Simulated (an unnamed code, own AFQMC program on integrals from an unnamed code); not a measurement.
# C₄H₅F₂ (doublet): AFQMC on the coupled-cluster ladder as a fragment species, def2-SVP

How near does AFQMC come to the top of the ladder for C₄H₅F₂ (doublet)?

Method: def2-SVP, frozen cores; program: unnamed code, Gaussian basis, and an in-house AFQMC program on its integrals; all values are calculated.

Plan: PBE (unrestricted); CCSD(T) on UHF; r2SCAN (unrestricted); PBE0 (unrestricted); CCSD(T) on UHF; B3LYP (unrestricted); MP2 on UHF; PBE (unrestricted); wB97M-V (unrestricted); r2SCAN (unrestricted); PBE0 (unrestricted); B2PLYP (unrestricted); B3LYP (unrestricted); wB97M-V (unrestricted); B2PLYP (unrestricted); Phaseless AFQMC, CISD trial on UHF.

1 further run of the same task is left out (it didn't finish). Runs told in other sessions of the task aren't counted.

**1. What is computed**

The geometry is a PBE0/def2-SVP stationary point (not a proven minimum).

11 atoms, charge 0, spin multiplicity 2.

Atoms are counted from 1 here; the program's logs count them from 0.

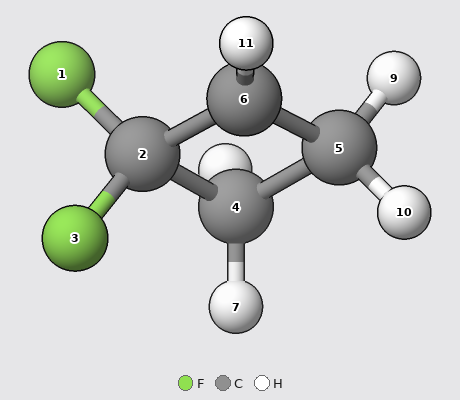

The geometry (fluorine green, carbon grey, hydrogen white); atoms are numbered from 1 in the order of the file.

**2. PBE (unrestricted)**

File in.yaml:

```yaml
crystal:
  periodic: [false, false, false]
  atoms:
    - {symbol: F, position_ang: [-0.736162, -2.040341, 0.265502]}
    - {symbol: C, position_ang: [0.057757, -0.956277, 0.440401]}
    - {symbol: F, position_ang: [0.947818, -1.295407, 1.404481]}
    - {symbol: C, position_ang: [0.680369, -0.394258, -0.846806]}
    - {symbol: C, position_ang: [-0.074928, 0.940295, -0.597107]}
    - {symbol: C, position_ang: [-0.652667, 0.339733, 0.644603]}
    - {symbol: H, position_ang: [1.775734, -0.332225, -0.800066]}
    - {symbol: H, position_ang: [0.374847, -0.947083, -1.745102]}
    - {symbol: H, position_ang: [-0.810021, 1.215351, -1.374773]}
    - {symbol: H, position_ang: [0.572038, 1.821682, -0.437913]}
    - {symbol: H, position_ang: [-1.333486, 0.694731, 1.421279]}
basis:
  gaussian: {orbitals: def2-SVP}
magnetization: {spin_polarized: true, initial_magnetization: 1}
hamiltonian: {xc: {name: PBE}}
output: {orbitals: {seedname: orbitals}}
```

On the command line:

```sh
dft run in.yaml --threads 1 --pin off --events-out ev --progress --plain --max-ram 8192MiB --backend cpu
```

Log:

```text
Functional definition: PBE
  name "PBE"
  cite "Perdew, Burke & Ernzerhof, Phys. Rev. Lett. 77, 3865 (1996) doi:10.1103/PhysRevLett.77.3865"
  parent pbe
  parameter kappa = 0.804
  parameter beta = 0.06672455060314922
  exchange = pbe_x(kappa = kappa, mu = beta*pi^2/3)
  correlation = pbe_c(beta = beta)
1218 factors; their error is unknown
mean field evaluation 1: about -9635.1684 eV, gradient 4.0e1 eV
mean field evaluation 2: about -9626.3961 eV, gradient 5.7e1 eV
mean field evaluation 4: about -9643.0385 eV, gradient 3.6e0 eV
mean field evaluation 8: about -9643.0781 eV, gradient 5.0e-2 eV
mean field evaluation 16: about -9642.9933 eV, gradient 3.8e-4 eV
mean field -9642.99331135 eV, -354.3734679364 hartree, gradient 1.2e-5 eV, S^2 0.753601; 0 other end points of the search recorded, 0 dependent functions left out
reference -9642.99333795 eV, -354.3734689141 hartree; 24, 23 occupied and 85, 86 virtual orbitals, 1218 factors
Total energy: -9642.99333795 eV, -354.3734689141 hartree
```

It took 3.6 s on 1 thread of AMD EPYC 7R13 (Zen 3), shared host; peak memory 3.2 GiB.

From the report: ⟨S²⟩ of the determinant 0.754 (pure doublet: 0.75).

**3. CCSD(T) on UHF**

Changes to in.yaml since step 2:

```diff
@@ -17,3 +17,2 @@
 magnetization: {spin_polarized: true, initial_magnetization: 1}
-hamiltonian: {xc: {name: PBE}}
-output: {orbitals: {seedname: orbitals}}
+correlation: {method: ccsd_t, electrons: outside_noble_gas, hamiltonian_folder: ham}
```

On the command line:

```sh
dft run in.yaml --threads 1 --pin off --events-out ev --progress --plain --max-ram 24576MiB --backend cuda --devices 0, --max-vram 18GiB
```

Log, shortened:

```text
Functional definition: HF
  name "HF"
  cite "Fock, Z. Phys. 61, 126 (1930) doi:10.1007/BF01340294"
  parent pbe
[...]
1101 factors; integrals over basis functions are off by at most 1.5e-3 eV
[...]
mean field -9603.28203983 eV, -352.9141056254 hartree, gradient 3.5e-6 eV, S^2 0.764285; 0 other end points of the search recorded, 0 dependent functions left out
6 core orbitals not correlated: weight in the atoms' cores, before any rotation towards them, 1.000 or more for the frozen orbitals, at most 0.000 for the correlated occupied ones
reference -9603.28203983 eV, -352.9141056254 hartree; 18, 17 occupied and 85, 86 virtual orbitals, 1101 factors
second order -23.89889553 eV of doubles, -0.00000000 eV of singles
cycle   1  -24.50379150 eV  change   -6.0e-1 eV  update   1.0e-1
[...]
cycle  10  -25.18977430 eV  change    1.1e-5 eV  update   1.5e-5
perturbative correction -0.65677859 eV, -0.0241361679 hartree
Total energy: -9629.12859272 eV, -353.8639489246 hartree
```

Run time: 4.5 s. Hardware: 1 × NVIDIA H100 80GB HBM3 with 1 thread of AMD EPYC 7R13 (Zen 3), shared host; peak host memory 3.2 GiB.

From the report: ⟨S²⟩ of the determinant 0.764 (pure doublet: 0.75); correlation -25.8466 eV; T1 0.011; largest double amplitude 0.02.

This run also writes the integrals to the folder ham.

**4. r2SCAN (unrestricted)**

Changes to in.yaml since step 3:

```diff
@@ -17,2 +17,2 @@
 magnetization: {spin_polarized: true, initial_magnetization: 1}
-correlation: {method: ccsd_t, electrons: outside_noble_gas, hamiltonian_folder: ham}
+hamiltonian: {xc: {name: r2SCAN}}
```

On the command line:

```sh
dft run in.yaml --threads 1 --pin off --events-out ev --progress --plain --max-ram 8192MiB --backend cpu
```

Log:

```text
Functional definition: r2SCAN
  name "r2SCAN"
  cite "Furness, Kaplan, Ning, Perdew & Sun, J. Phys. Chem. Lett. 11, 8208 (2020) doi:10.1021/acs.jpclett.0c02405"
  cite "Furness, Kaplan, Ning, Perdew & Sun, J. Phys. Chem. Lett. 11, 9248 (2020) doi:10.1021/acs.jpclett.0c03077"
  parent r2scan
  parameter k0 = 0.174
  parameter k1 = 0.065
  parameter a1 = 4.9479
  exchange = r2scan_x(k0 = k0, k1 = k1, a1 = a1)
  correlation = r2scan_c
1218 factors; their error is unknown
mean field evaluation 1: about -9642.7092 eV, gradient 3.6e1 eV
mean field evaluation 2: about -9639.2461 eV, gradient 4.5e1 eV
mean field evaluation 4: about -9648.9213 eV, gradient 2.2e0 eV
mean field evaluation 8: about -9648.9445 eV, gradient 6.3e-2 eV
mean field evaluation 16: about -9648.8572 eV, gradient 2.6e-4 eV
mean field -9648.85715696 eV, -354.5889602879 hartree, gradient 3.6e-5 eV, S^2 0.756866; 0 other end points of the search recorded, 0 dependent functions left out
reference -9648.85716584 eV, -354.5889606144 hartree; 24, 23 occupied and 85, 86 virtual orbitals, 1218 factors
Total energy: -9648.85716584 eV, -354.5889606144 hartree
```

It took 7.5 s on 1 thread of AMD EPYC 7R13 (Zen 3), shared host; peak memory 3.2 GiB.

From the report: ⟨S²⟩ of the determinant 0.757 (pure doublet: 0.75).

**5. PBE0 (unrestricted)**

Changes to in.yaml since step 4:

```diff
@@ -17,2 +17,3 @@
 magnetization: {spin_polarized: true, initial_magnetization: 1}
-hamiltonian: {xc: {name: r2SCAN}}
+hamiltonian: {xc: {name: PBE0}}
+output: {orbitals: {seedname: orbitals}}
```

Launched as before.

Log:

```text
Functional definition: PBE0
  name "PBE0"
  cite "Adamo & Barone, J. Chem. Phys. 110, 6158 (1999) doi:10.1063/1.478522"
  cite "Perdew, Burke & Ernzerhof, Phys. Rev. Lett. 77, 3865 (1996) doi:10.1103/PhysRevLett.77.3865"
  parent pbe
  parameter a = 0.25
  parameter kappa = 0.804
  parameter beta = 0.06672455060314922
  exchange = (1 - a)*pbe_x(kappa = kappa, mu = beta*pi^2/3) + a*exact_x
  correlation = pbe_c(beta = beta)
1101 factors; integrals over basis functions are off by at most 1.5e-3 eV
mean field evaluation 1: about -9638.6067 eV, gradient 3.2e1 eV
mean field evaluation 2: about -9638.0384 eV, gradient 3.4e1 eV
mean field evaluation 4: about -9643.3291 eV, gradient 9.7e-1 eV
mean field evaluation 8: about -9643.6326 eV, gradient 2.4e-1 eV
mean field evaluation 16: about -9643.6329 eV, gradient 3.2e-4 eV
mean field -9643.63286038 eV, -354.3969709299 hartree, gradient 7.7e-5 eV, S^2 0.755066; 0 other end points of the search recorded, 0 dependent functions left out
reference -9643.63288197 eV, -354.3969717231 hartree; 24, 23 occupied and 85, 86 virtual orbitals, 1101 factors
Total energy: -9643.63288197 eV, -354.3969717231 hartree
```

Run time: 4.7 s. Hardware: 1 thread of AMD EPYC 7R13 (Zen 3), shared host; peak memory 3.2 GiB.

From the report: ⟨S²⟩ of the determinant 0.755 (pure doublet: 0.75).

**6. CCSD(T) on UHF**

Changes to in.yaml since step 5:

```diff
@@ -15,5 +15,4 @@
 basis:
-  gaussian: {orbitals: def2-SVP}
+  gaussian: {orbitals: def2-TZVPP}
 magnetization: {spin_polarized: true, initial_magnetization: 1}
-hamiltonian: {xc: {name: PBE0}}
-output: {orbitals: {seedname: orbitals}}
+correlation: {method: ccsd_t, electrons: outside_noble_gas}
```

On the command line:

```sh
dft run in.yaml --threads 1 --pin off --events-out ev --progress --plain --max-ram 24576MiB --backend cuda --devices 0, --max-vram 18GiB
```

Log, shortened:

```text
Functional definition: HF
  name "HF"
  cite "Fock, Z. Phys. 61, 126 (1930) doi:10.1007/BF01340294"
  parent pbe
[...]
1580 factors; integrals over basis functions are off by at most 1.0e-3 eV
[...]
mean field -9614.73223678 eV, -353.3348926019 hartree, gradient 2.3e-6 eV, S^2 0.765195; 0 other end points of the search recorded, 0 dependent functions left out
6 core orbitals not correlated: weight in the atoms' cores, before any rotation towards them, 1.000 or more for the frozen orbitals, at most 0.000 for the correlated occupied ones
reference -9614.73223678 eV, -353.3348926019 hartree; 18, 17 occupied and 232, 233 virtual orbitals, 1580 factors
second order -30.54388827 eV of doubles, -0.00000000 eV of singles
cycle   1  -30.70551303 eV  change   -1.6e-1 eV  update   1.1e-1
[...]
cycle  10  -31.51251829 eV  change    1.5e-5 eV  update   2.0e-5
perturbative correction -1.16510369 eV, -0.0428167710 hartree
Total energy: -9647.40985876 eV, -354.5357730602 hartree
```

Run time: 14 s. Hardware: 1 × NVIDIA H100 80GB HBM3 with 1 thread of AMD EPYC 7R13 (Zen 3), shared host; peak host memory 3.2 GiB.

From the report: ⟨S²⟩ of the determinant 0.765 (pure doublet: 0.75); correlation -32.6776 eV; T1 0.013; largest double amplitude 0.02.

**7. B3LYP (unrestricted)**

Changes to in.yaml since step 6:

```diff
@@ -15,4 +15,4 @@
 basis:
-  gaussian: {orbitals: def2-TZVPP}
+  gaussian: {orbitals: def2-SVP}
 magnetization: {spin_polarized: true, initial_magnetization: 1}
-correlation: {method: ccsd_t, electrons: outside_noble_gas}
+hamiltonian: {xc: {name: B3LYP}}
```

On the command line:

```sh
dft run in.yaml --threads 1 --pin off --events-out ev --progress --plain --max-ram 8192MiB --backend cpu
```

Log, shortened:

```text
Functional definition: B3LYP
  name "B3LYP"
  cite "Stephens, Devlin, Chabalowski & Frisch, J. Phys. Chem. 98, 11623 (1994) doi:10.1021/j100096a001"
  cite "Becke, Phys. Rev. A 38, 3098 (1988) doi:10.1103/PhysRevA.38.3098"
  cite "Lee, Yang & Parr, Phys. Rev. B 37, 785 (1988) doi:10.1103/PhysRevB.37.785"
  cite "Vosko, Wilk & Nusair, Can. J. Phys. 58, 1200 (1980) doi:10.1139/p80-159"
[...]
1101 factors; integrals over basis functions are off by at most 1.5e-3 eV
[...]
mean field -9653.62108428 eV, -354.7640313878 hartree, gradient 3.1e-5 eV, S^2 0.754076; 0 other end points of the search recorded, 0 dependent functions left out
reference -9653.62128037 eV, -354.7640385940 hartree; 24, 23 occupied and 85, 86 virtual orbitals, 1101 factors
Total energy: -9653.62128037 eV, -354.7640385940 hartree
```

It took 4.6 s on 1 thread of AMD EPYC 7R13 (Zen 3), shared host; peak memory 3.2 GiB.

From the report: ⟨S²⟩ of the determinant 0.754 (pure doublet: 0.75).

**8. MP2 on UHF**

Changes to in.yaml since step 7:

```diff
@@ -15,4 +15,4 @@
 basis:
-  gaussian: {orbitals: def2-SVP}
+  gaussian: {orbitals: "def2-QZVPP.json"}
 magnetization: {spin_polarized: true, initial_magnetization: 1}
-hamiltonian: {xc: {name: B3LYP}}
+correlation: {method: mp2, electrons: outside_noble_gas}
```

On the command line:

```sh
dft run in.yaml --threads 1 --pin off --events-out ev --progress --plain --max-ram 24576MiB --backend cuda --devices 0, --max-vram 18GiB
```

Log:

```text
Functional definition: HF
  name "HF"
  cite "Fock, Z. Phys. 61, 126 (1930) doi:10.1007/BF01340294"
  parent pbe
  exchange = exact_x
  correlation = 0
2999 factors; integrals over basis functions are off by at most 9.3e-4 eV
mean field evaluation 1: about -9610.7997 eV, gradient 2.9e1 eV
mean field evaluation 2: about -9610.8019 eV, gradient 2.9e1 eV
mean field evaluation 4: about -9615.0308 eV, gradient 3.4e0 eV
mean field evaluation 8: about -9615.1456 eV, gradient 2.2e-1 eV
mean field -9615.14658365 eV, -353.3501195685 hartree, gradient 2.0e-6 eV, S^2 0.765274; 0 other end points of the search recorded, 0 dependent functions left out
6 core orbitals not correlated: weight in the atoms' cores, before any rotation towards them, 1.000 or more for the frozen orbitals, at most 0.000 for the correlated occupied ones
reference -9615.14658365 eV, -353.3501195685 hartree; 18, 17 occupied and 468, 469 virtual orbitals, 2999 factors
second order -32.98321049 eV of doubles, -0.00000000 eV of singles
Total energy: -9648.12979413 eV, -354.5622301970 hartree
```

It took 6 s on 1 × NVIDIA H100 80GB HBM3 with 1 thread of AMD EPYC 7R13 (Zen 3), shared host; peak host memory 3.2 GiB.

From the report: ⟨S²⟩ of the determinant 0.765 (pure doublet: 0.75).

**9. PBE (unrestricted)**

Changes to in.yaml since step 8:

```diff
@@ -15,4 +15,5 @@
 basis:
-  gaussian: {orbitals: "def2-QZVPP.json"}
+  gaussian: {orbitals: def2-TZVP}
 magnetization: {spin_polarized: true, initial_magnetization: 1}
-correlation: {method: mp2, electrons: outside_noble_gas}
+hamiltonian: {xc: {name: PBE}}
+output: {orbitals: {seedname: orbitals}}
```

Launched as before.

Log:

```text
Functional definition: PBE
  name "PBE"
  cite "Perdew, Burke & Ernzerhof, Phys. Rev. Lett. 77, 3865 (1996) doi:10.1103/PhysRevLett.77.3865"
  parent pbe
  parameter kappa = 0.804
  parameter beta = 0.06672455060314922
  exchange = pbe_x(kappa = kappa, mu = beta*pi^2/3)
  correlation = pbe_c(beta = beta)
1252 factors; their error is unknown
mean field evaluation 1: about -9643.0389 eV, gradient 5.0e1 eV
mean field evaluation 2: about -9624.6180 eV, gradient 7.6e1 eV
mean field evaluation 4: about -9654.1190 eV, gradient 7.4e0 eV
mean field evaluation 8: about -9654.2673 eV, gradient 1.4e-1 eV
mean field evaluation 16: about -9654.2183 eV, gradient 9.4e-3 eV
mean field -9654.21831688 eV, -354.7859792811 hartree, gradient 8.6e-5 eV, S^2 0.753918; 0 other end points of the search recorded, 0 dependent functions left out
reference -9654.21835245 eV, -354.7859805882 hartree; 24, 23 occupied and 192, 193 virtual orbitals, 1252 factors
Total energy: -9654.21835245 eV, -354.7859805882 hartree
```

It took 2.8 s on 1 × NVIDIA H100 80GB HBM3 with 1 thread of AMD EPYC 7R13 (Zen 3), shared host; peak host memory 3.2 GiB.

From the report: ⟨S²⟩ of the determinant 0.754 (pure doublet: 0.75).

**10. wB97M-V (unrestricted)**

Changes to in.yaml since step 9:

```diff
@@ -15,5 +15,5 @@
 basis:
-  gaussian: {orbitals: def2-TZVP}
+  gaussian: {orbitals: def2-SVP}
 magnetization: {spin_polarized: true, initial_magnetization: 1}
-hamiltonian: {xc: {name: PBE}}
+hamiltonian: {xc: {name: wB97M-V}}
 output: {orbitals: {seedname: orbitals}}
```

On the command line:

```sh
dft run in.yaml --threads 1 --pin off --events-out ev --progress --plain --max-ram 8192MiB --backend cpu
```

Log, shortened:

```text
Functional definition: wB97M-V
  name "wB97M-V"
  cite "Mardirossian & Head-Gordon, J. Chem. Phys. 144, 214110 (2016) doi:10.1063/1.4952647"
  cite "Becke, J. Chem. Phys. 107, 8554 (1997) doi:10.1063/1.475007"
  cite "Vydrov & Van Voorhis, J. Chem. Phys. 133, 244103 (2010) doi:10.1063/1.3521275"
  # Of w^i u^j: cxij and so on, Table III.
[...]
  gx(w, u) = 1 - cx + cx01*u + cx10*w
  gss(w, u) = css00 + css04*u^4 + css10*w + css20*w^2 + css43*w^4*u^3
  gos(w, u) = cos00 + cos10*w + (cos20 + cos21*u)*w^2 + (cos60 + cos61*u)*w^6
[...]
      + integral(e_c_pw_mod_opposite_spin*gos(b97_w_opposite, b97_u_opposite)) + vv10(b, c)
1101 factors; integrals over basis functions are off by at most 1.5e-3 eV
264 factors; integrals over basis functions are off by at most 5.2e-6 eV
[...]
mean field -9650.21929673 eV, -354.6390180011 hartree, gradient 3.5e-5 eV, S^2 0.753654; 0 other end points of the search recorded, 0 dependent functions left out
reference -9650.21933078 eV, -354.6390192524 hartree; 24, 23 occupied and 85, 86 virtual orbitals, 1101 factors
Total energy: -9650.21933078 eV, -354.6390192524 hartree
```

Run time: 15 s. Hardware: 1 thread of AMD EPYC 7R13 (Zen 3), shared host; peak memory 3.2 GiB.

From the report: ⟨S²⟩ of the determinant 0.754 (pure doublet: 0.75).

**11. r2SCAN (unrestricted)**

Changes to in.yaml since step 10:

```diff
@@ -15,5 +15,4 @@
 basis:
-  gaussian: {orbitals: def2-SVP}
+  gaussian: {orbitals: def2-TZVP}
 magnetization: {spin_polarized: true, initial_magnetization: 1}
-hamiltonian: {xc: {name: wB97M-V}}
-output: {orbitals: {seedname: orbitals}}
+hamiltonian: {xc: {name: r2SCAN}}
```

On the command line:

```sh
dft run in.yaml --threads 1 --pin off --events-out ev --progress --plain --max-ram 24576MiB --backend cuda --devices 0, --max-vram 18GiB
```

Log:

```text
Functional definition: r2SCAN
  name "r2SCAN"
  cite "Furness, Kaplan, Ning, Perdew & Sun, J. Phys. Chem. Lett. 11, 8208 (2020) doi:10.1021/acs.jpclett.0c02405"
  cite "Furness, Kaplan, Ning, Perdew & Sun, J. Phys. Chem. Lett. 11, 9248 (2020) doi:10.1021/acs.jpclett.0c03077"
  parent r2scan
  parameter k0 = 0.174
  parameter k1 = 0.065
  parameter a1 = 4.9479
  exchange = r2scan_x(k0 = k0, k1 = k1, a1 = a1)
  correlation = r2scan_c
1252 factors; their error is unknown
mean field evaluation 1: about -9651.2699 eV, gradient 4.5e1 eV
mean field evaluation 2: about -9643.7122 eV, gradient 5.9e1 eV
mean field evaluation 4: about -9660.2603 eV, gradient 4.3e0 eV
mean field evaluation 8: about -9660.3226 eV, gradient 1.2e-1 eV
mean field evaluation 16: about -9660.2710 eV, gradient 1.0e-3 eV
mean field -9660.27097841 eV, -355.0084104899 hartree, gradient 8.8e-5 eV, S^2 0.757534; 0 other end points of the search recorded, 0 dependent functions left out
reference -9660.27098986 eV, -355.0084109105 hartree; 24, 23 occupied and 192, 193 virtual orbitals, 1252 factors
Total energy: -9660.27098986 eV, -355.0084109105 hartree
```

Run time: 4.2 s. Hardware: 1 × NVIDIA H100 80GB HBM3 with 1 thread of AMD EPYC 7R13 (Zen 3), shared host; peak host memory 3.2 GiB.

From the report: ⟨S²⟩ of the determinant 0.758 (pure doublet: 0.75).

**12. PBE0 (unrestricted)**

Changes to in.yaml since step 11:

```diff
@@ -17,2 +17,3 @@
 magnetization: {spin_polarized: true, initial_magnetization: 1}
-hamiltonian: {xc: {name: r2SCAN}}
+hamiltonian: {xc: {name: PBE0}}
+output: {orbitals: {seedname: orbitals}}
```

The command is unchanged.

Log:

```text
Functional definition: PBE0
  name "PBE0"
  cite "Adamo & Barone, J. Chem. Phys. 110, 6158 (1999) doi:10.1063/1.478522"
  cite "Perdew, Burke & Ernzerhof, Phys. Rev. Lett. 77, 3865 (1996) doi:10.1103/PhysRevLett.77.3865"
  parent pbe
  parameter a = 0.25
  parameter kappa = 0.804
  parameter beta = 0.06672455060314922
  exchange = (1 - a)*pbe_x(kappa = kappa, mu = beta*pi^2/3) + a*exact_x
  correlation = pbe_c(beta = beta)
1252 factors; their error is unknown
mean field evaluation 1: about -9647.9995 eV, gradient 4.0e1 eV
mean field evaluation 2: about -9645.9644 eV, gradient 4.4e1 eV
mean field evaluation 4: about -9654.7482 eV, gradient 2.4e0 eV
mean field evaluation 8: about -9654.7685 eV, gradient 7.6e-2 eV
mean field evaluation 16: about -9654.7650 eV, gradient 1.7e-4 eV
mean field -9654.76499254 eV, -354.8060692410 hartree, gradient 3.6e-5 eV, S^2 0.755465; 0 other end points of the search recorded, 0 dependent functions left out
reference -9654.76501805 eV, -354.8060701786 hartree; 24, 23 occupied and 192, 193 virtual orbitals, 1252 factors
Total energy: -9654.76501805 eV, -354.8060701786 hartree
```

Wall time 4.6 s (1 × NVIDIA H100 80GB HBM3 with 1 thread of AMD EPYC 7R13 (Zen 3), shared host); peak host memory 3.2 GiB.

From the report: ⟨S²⟩ of the determinant 0.755 (pure doublet: 0.75).

**13. B2PLYP (unrestricted)**

Changes to in.yaml since step 12:

```diff
@@ -15,5 +15,5 @@
 basis:
-  gaussian: {orbitals: def2-TZVP}
+  gaussian: {orbitals: def2-SVP}
 magnetization: {spin_polarized: true, initial_magnetization: 1}
-hamiltonian: {xc: {name: PBE0}}
-output: {orbitals: {seedname: orbitals}}
+hamiltonian: {xc: {name: B2PLYP}}
+correlation: {electrons: outside_noble_gas}
```

On the command line:

```sh
dft run in.yaml --threads 1 --pin off --events-out ev --progress --plain --max-ram 8192MiB --backend cpu
```

Log, shortened:

```text
Functional definition: B2PLYP
  name "B2PLYP"
  cite "Grimme, J. Chem. Phys. 124, 034108 (2006) doi:10.1063/1.2148954"
  cite "Becke, Phys. Rev. A 38, 3098 (1988) doi:10.1103/PhysRevA.38.3098"
  cite "Lee, Yang & Parr, Phys. Rev. B 37, 785 (1988) doi:10.1103/PhysRevB.37.785"
[...]
1101 factors; integrals over basis functions are off by at most 1.5e-3 eV
[...]
mean field -9636.88051081 eV, -354.1488266599 hartree, gradient 6.0e-6 eV, S^2 0.756970; 0 other end points of the search recorded, 0 dependent functions left out
6 core orbitals not correlated: weight in the atoms' cores, before any rotation towards them, 1.000 or more for the frozen orbitals, at most 0.000 for the correlated occupied ones
reference -9636.88064176 eV, -354.1488314722 hartree; 18, 17 occupied and 85, 86 virtual orbitals, 1101 factors
second order -28.90010589 eV of doubles, -0.00000000 eV of singles
Total energy: -9644.68367035 eV, -354.4355874838 hartree
```

Wall time 6 s (1 thread of AMD EPYC 7R13 (Zen 3), shared host); peak memory 3.2 GiB.

From the report: ⟨S²⟩ of the determinant 0.757 (pure doublet: 0.75).

(Part 1 of 2 ends here.)
